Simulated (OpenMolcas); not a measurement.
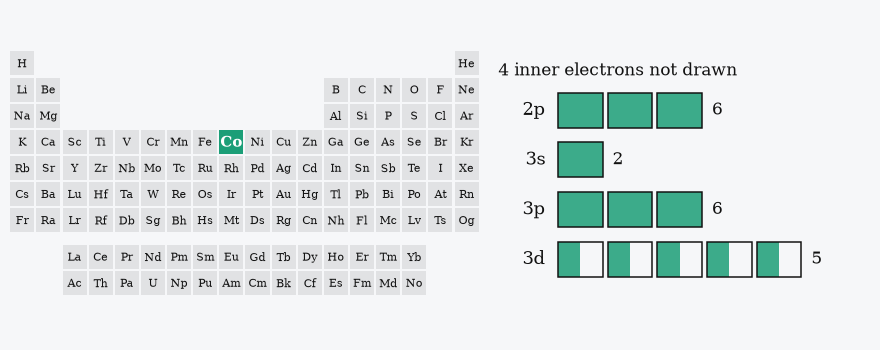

Fig. 1: Left, the place of cobalt in the periodic table; right, the outer shells of the leading configuration of the lowest level: a box for each of the 2l + 1 orbitals, shaded by the share of the shell that is filled, with the electron count at the right.

**Multiconfigurational calculation: Co⁴⁺ (part 1 of 2)**

- system: Co⁴⁺, among 5 point charges of −2.5 e at 1.98 Å, square pyramid (C4v), axial distortion 1.19, whose field is part of the energies.
- method: state-averaged CASSCF, active space 5 electrons in the shell 3d, basis ANO-RCC-VDZP, DKH2 scalar Hamiltonian, spin-orbit coupling by RASSI with atomic mean-field integrals (OpenMolcas)

The input:
```
&GATEWAY
Coord
1

Co 0.0 0.0 0.0
Basis=ANO-RCC-VDZP
Group=NoSym
NoMove
AngMom=0.0 0.0 0.0
AMFI
XField
5 Angstrom 0
1.980000 0.000000 0.000000 -2.500000
0.000000 1.980000 0.000000 -2.500000
-1.980000 0.000000 0.000000 -2.500000
0.000000 -1.980000 0.000000 -2.500000
0.000000 0.000000 2.356200 -2.500000
&SEWARD
&RASSCF
FileOrb=start.orb
Symmetry=1
Spin=6
nActEl=5 0 0
Inactive=9
Ras2=5
CIRoot=1 1 1
SDav=1
CIMx=300
Iter=120 100
PrWF=0.3
OrbListing=Nothing
MaxOrb=0
>>> COPY $Project.JobIph JOB001
&RASSCF
FileOrb=start.orb
Symmetry=1
Spin=4
nActEl=5 0 0
Inactive=9
Ras2=5
CIRoot=24 24 1
SDav=24
CIMx=300
Iter=120 100
PrWF=0.3
OrbListing=Nothing
MaxOrb=0
>>> COPY $Project.JobIph JOB002
&RASSCF
FileOrb=start.orb
Symmetry=1
Spin=2
nActEl=5 0 0
Inactive=9
Ras2=5
CIRoot=75 75 1
SDav=75
CIMx=300
Iter=120 100
PrWF=0.3
OrbListing=Nothing
MaxOrb=0
>>> COPY $Project.JobIph JOB003
&RASSI
NrOfJobIphs=3 1 24 75
1
1 2 3 4 5 6 7 8 9 10 11 12 13 14 15 16 17 18 19 20 21 22 23 24
1 2 3 4 5 6 7 8 9 10 11 12 13 14 15 16 17 18 19 20 21 22 23 24 25 26 27
28 29 30 31 32 33 34 35 36 37 38 39 40 41 42 43 44 45 46 47 48 49 50 51
52 53 54 55 56 57 58 59 60 61 62 63 64 65 66 67 68 69 70 71 72 73 74 75
IphNames
JOB001
JOB002
JOB003
EJob
SpinOrbit
DIPRint=1.0
SOCoupling=1000.0
Subsets=2
Property=9
'ANGMOM' 1 'ANGMOM' 2 'ANGMOM' 3 'MLTPL  1' 1 'MLTPL  1' 2 'MLTPL  1' 3
'AMFI' 1 'AMFI' 2 'AMFI' 3
SOProperty=3
'ANGMOM' 1 'ANGMOM' 2 'ANGMOM' 3
```

The file start.orb holds starting orbitals from an earlier step. A driver script formed the levels outside the program, from RASSI's spin-orbit matrix and the active-space energies, averaged over the components of each term or state.

Command:
```bash
OMP_NUM_THREADS=1 MOLCAS_MEM=1689 MOLCAS_PROJECT=a pymolcas a.inp > a.log  # once for each step of the input, in one work folder
```

Output (extracts):
```
--- SEWARD ---
Basis set label: CO.ANO-RCC...5S4P2D1F.

      Electronic valence basis set:
      ------------------
      Associated Effective Charge  27.000000 au
      Associated Actual Charge     27.000000 au
      Nuclear Model: Point charge

      Shell  nPrim  nBasis  Cartesian Spherical Contaminant
         s      21       5        X
         p      15       4        X
         d      10       2                 X
         f       6       1                 X
                  Relativistic Douglas-Kroll-Hess integrals:
                    - DKH order of Hamiltonian: 2
                    - DKH order of Properties : 0
                  Atomic mean-field integrals
--- RASSCF ---
Wave function specifications:
      -----------------------------

      Number of closed shell electrons          18
      Number of electrons in active shells       5
      Max number of holes in RAS1 space          0
      Max nr of electrons in RAS3 space          0
      Number of inactive orbitals                9
      Number of active orbitals                  5
      Number of secondary orbitals              20
      Spin quantum number                      2.5
      State symmetry                             1
Orbital specifications:
      -----------------------

      Symmetry species                           1
                                                 a
      Frozen orbitals                            0
      Inactive orbitals                          9
      Active orbitals                            5
      RAS1 orbitals                              0
      RAS2 orbitals                              5
      RAS3 orbitals                              0
      Secondary orbitals                        20
      Deleted orbitals                           0
      Number of basis functions                 34
      Number of CSFs                             1
      Number of root(s) required                 1
      Iter CI   SX   CI       RASSCF       Energy    max ROT     max BLB   max BLB  Level Ln srch  Step   QN
          iter iter root      energy       change     param      element    value   shift minimum  type update
 Nr of preliminary CI iterations:   1
      Total energies have been shifted. Add                -1000.00 au
        1   1    8    1  -400.20695711    0.00E+00  -2.32E-01*   8  21 1 -7.32E-01*  0.00   0.00    SX    NO
        2   1    8    1  -400.95213749   -7.45E-01* -2.77E-02    9  22 1  3.28E-01*  0.21   0.00    SX    NO
        3   1    7    1  -400.97948674   -2.73E-02*  2.06E-02    8  21 1 -4.22E-02*  0.10   0.00    SX    NO
        4   1    7    1  -400.98203790   -2.55E-03* -8.17E-03    9  22 1  3.31E-02*  0.15   0.00    SX    NO
        5   1    7    1  -400.98255948   -5.22E-04*  2.63E-03    7  20 1 -1.31E-02*  0.13   0.69    QN   YES
        6   1    5    1  -400.98269015   -1.31E-04*  7.35E-05    9  12 1  1.77E-04*  0.13   1.01    QN   YES
        7   1    5    1  -400.98269020   -4.96E-08*  5.12E-05    9  12 1  4.32E-05   0.13   1.13    QN   YES
        8   1    5    1  -400.98269021   -3.07E-09   2.20E-05   12  16 1 -1.74E-05   0.13   0.77    QN   YES
      Convergence after  8 iterations
        9   1    5    1  -400.98269021   -5.18E-10   2.20E-05    9  22 1 -2.47E-06   0.13   0.77    QN   YES
      Natural orbitals and occupation numbers for root  1
      sym 1:   1.000000   1.000000   1.000000   1.000000   1.000000
::    RASSCF root number  1 Total energy:  -1400.98269021
--- RASSCF ---
Wave function specifications:
      -----------------------------

      Number of closed shell electrons          18
      Number of electrons in active shells       5
      Max number of holes in RAS1 space          0
      Max nr of electrons in RAS3 space          0
      Number of inactive orbitals                9
      Number of active orbitals                  5
      Number of secondary orbitals              20
      Spin quantum number                      1.5
      State symmetry                             1
Orbital specifications:
      -----------------------

      Symmetry species                           1
                                                 a
      Frozen orbitals                            0
      Inactive orbitals                          9
      Active orbitals                            5
      RAS1 orbitals                              0
      RAS2 orbitals                              5
      RAS3 orbitals                              0
      Secondary orbitals                        20
      Deleted orbitals                           0
      Number of basis functions                 34
      Number of CSFs                            24
      Number of root(s) required                24
      Iter CI   SX   CI       RASSCF       Energy    max ROT     max BLB   max BLB  Level Ln srch  Step   QN
          iter iter root      energy       change     param      element    value   shift minimum  type update
 Nr of preliminary CI iterations:   1
      Total energies have been shifted. Add                -1000.00 au
        1   1    7    0  -400.73775424    0.00E+00  -1.36E-02   10  23 1 -2.55E-02*  0.12   0.00    SX    NO
        2   1    7    0  -400.73897501   -1.22E-03* -3.91E-03    9  21 1 -1.99E-02*  0.10   0.00    SX    NO
        3   1    6    0  -400.73911878   -1.44E-04* -2.22E-03    9  21 1  6.68E-03*  0.11   0.00    SX    NO
        4   1    6    0  -400.73914907   -3.03E-05* -9.94E-04    9  21 1 -3.53E-03*  0.10   0.00    SX    NO
        5   1    6    0  -400.73915571   -6.65E-06* -3.25E-04    9  21 1  1.62E-03*  0.11   0.68    QN   YES
        6   1    4    0  -400.73915764   -1.92E-06*  1.14E-05   12  16 1  5.60E-06   0.10   1.00    QN   YES
        7   1    4    0  -400.73915764   -7.57E-11   4.06E-06   12  16 1 -3.08E-06   0.10   0.76    QN   YES
      Convergence after  7 iterations
        8   1    4    0  -400.73915764   -1.41E-11   4.06E-06    7  22 1 -2.30E-07   0.10   0.76    QN   YES
      Natural orbitals and occupation numbers for root  1
      sym 1:   1.008972   1.454353   0.944231   1.047135   0.545309
      Natural orbitals and occupation numbers for root  2
      sym 1:   1.008972   1.047135   0.944231   1.454353   0.545309
      Natural orbitals and occupation numbers for root  3
      sym 1:   1.000000   1.000000   1.329253   1.000000   0.670747
::    RASSCF root number  1 Total energy:  -1400.79834264
::    RASSCF root number  2 Total energy:  -1400.79834264
::    RASSCF root number  3 Total energy:  -1400.79708122
::    RASSCF root number  4 Total energy:  -1400.79429717
::    RASSCF root number  5 Total energy:  -1400.79321762
::    RASSCF root number  6 Total energy:  -1400.79321762
::    RASSCF root number  7 Total energy:  -1400.79219401
::    RASSCF root number  8 Total energy:  -1400.79173098
::    RASSCF root number  9 Total energy:  -1400.78849933
::    RASSCF root number 10 Total energy:  -1400.77316086
::    RASSCF root number 11 Total energy:  -1400.77316086
::    RASSCF root number 12 Total energy:  -1400.75541609
::    RASSCF root number 13 Total energy:  -1400.75451883
::    RASSCF root number 14 Total energy:  -1400.75146046
::    RASSCF root number 15 Total energy:  -1400.74162735
::    RASSCF root number 16 Total energy:  -1400.73518486
::    RASSCF root number 17 Total energy:  -1400.73518486
::    RASSCF root number 18 Total energy:  -1400.66149459
::    RASSCF root number 19 Total energy:  -1400.65706182
::    RASSCF root number 20 Total energy:  -1400.65706182
::    RASSCF root number 21 Total energy:  -1400.65337481
::    RASSCF root number 22 Total energy:  -1400.64988242
::    RASSCF root number 23 Total energy:  -1400.64988242
::    RASSCF root number 24 Total energy:  -1400.64438800
--- RASSCF ---
Wave function specifications:
      -----------------------------

      Number of closed shell electrons          18
      Number of electrons in active shells       5
      Max number of holes in RAS1 space          0
      Max nr of electrons in RAS3 space          0
      Number of inactive orbitals                9
      Number of active orbitals                  5
      Number of secondary orbitals              20
      Spin quantum number                      0.5
      State symmetry                             1
Orbital specifications:
      -----------------------

      Symmetry species                           1
                                                 a
      Frozen orbitals                            0
      Inactive orbitals                          9
      Active orbitals                            5
      RAS1 orbitals                              0
      RAS2 orbitals                              5
      RAS3 orbitals                              0
      Secondary orbitals                        20
      Deleted orbitals                           0
      Number of basis functions                 34
      Number of CSFs                            75
      Number of root(s) required                75
      Iter CI   SX   CI       RASSCF       Energy    max ROT     max BLB   max BLB  Level Ln srch  Step   QN
          iter iter root      energy       change     param      element    value   shift minimum  type update
 Nr of preliminary CI iterations:   1
      Total energies have been shifted. Add                -1000.00 au
        1   1    7    0  -400.59388648    0.00E+00  -8.15E-03   12  25 1 -1.48E-02*  0.10   0.00    SX    NO
        2   1    7    0  -400.59432956   -4.43E-04* -2.51E-03    9  21 1 -1.23E-02*  0.08   0.00    SX    NO
        3   1    6    0  -400.59438521   -5.56E-05* -1.43E-03    8  20 1  4.34E-03*  0.09   0.00    SX    NO
        4   1    6    0  -400.59439758   -1.24E-05* -6.62E-04    8  20 1 -2.33E-03*  0.08   0.00    SX    NO
        5   1    6    0  -400.59440045   -2.87E-06* -2.19E-04    8  20 1  1.10E-03*  0.09   0.67    QN   YES
        6   1    3    0  -400.59440134   -8.88E-07*  3.91E-06   12  16 1  1.90E-06   0.09   1.00    QN   YES
        7   1    3    0  -400.59440134   -1.52E-11  -1.33E-06   12  16 1 -9.01E-07   0.09   0.85    QN   YES
      Convergence after  7 iterations
        8   1    3    0  -400.59440134   -1.14E-12  -1.33E-06    7  22 1 -6.19E-08   0.09   0.85    QN   YES
      Natural orbitals and occupation numbers for root  1
      sym 1:   1.064789   1.314767   0.751308   1.314767   0.554369
      Natural orbitals and occupation numbers for root  2
      sym 1:   1.092114   1.351255   0.923184   1.064405   0.569042
      Natural orbitals and occupation numbers for root  3
      sym 1:   1.092114   1.064405   0.569042   1.351255   0.923184
::    RASSCF root number  1 Total energy:  -1400.71570980
::    RASSCF root number  2 Total energy:  -1400.71496034
::    RASSCF root number  3 Total energy:  -1400.71496034
::    RASSCF root number  4 Total energy:  -1400.71341799
::    RASSCF root number  5 Total energy:  -1400.71299189
::    RASSCF root number  6 Total energy:  -1400.71245027
::    RASSCF root number  7 Total energy:  -1400.71238300
::    RASSCF root number  8 Total energy:  -1400.71238300
::    RASSCF root number  9 Total energy:  -1400.71096227
::    RASSCF root number 10 Total energy:  -1400.71003094
::    RASSCF root number 11 Total energy:  -1400.71003094
::    RASSCF root number 12 Total energy:  -1400.70975227
::    RASSCF root number 13 Total energy:  -1400.70966910
::    RASSCF root number 14 Total energy:  -1400.68611045
::    RASSCF root number 15 Total energy:  -1400.68060736
::    RASSCF root number 16 Total energy:  -1400.68060736
::    RASSCF root number 17 Total energy:  -1400.67704614
::    RASSCF root number 18 Total energy:  -1400.67642998
::    RASSCF root number 19 Total energy:  -1400.67449400
::    RASSCF root number 20 Total energy:  -1400.67332983
::    RASSCF root number 21 Total energy:  -1400.67332983
::    RASSCF root number 22 Total energy:  -1400.67031987
::    RASSCF root number 23 Total energy:  -1400.67031987
::    RASSCF root number 24 Total energy:  -1400.66535716
::    RASSCF root number 25 Total energy:  -1400.66266667
::    RASSCF root number 26 Total energy:  -1400.66238155
::    RASSCF root number 27 Total energy:  -1400.66169010
::    RASSCF root number 28 Total energy:  -1400.66099137
::    RASSCF root number 29 Total energy:  -1400.66099137
::    RASSCF root number 30 Total energy:  -1400.65990380
```

(Continued in part 2.) Outcome of the run: converged.

Cost: the OpenMolcas run behind this took 31 s of wall time on one thread of Intel Xeon Platinum 8488C (Sapphire Rapids). The host was shared with other jobs, which can slow a run.
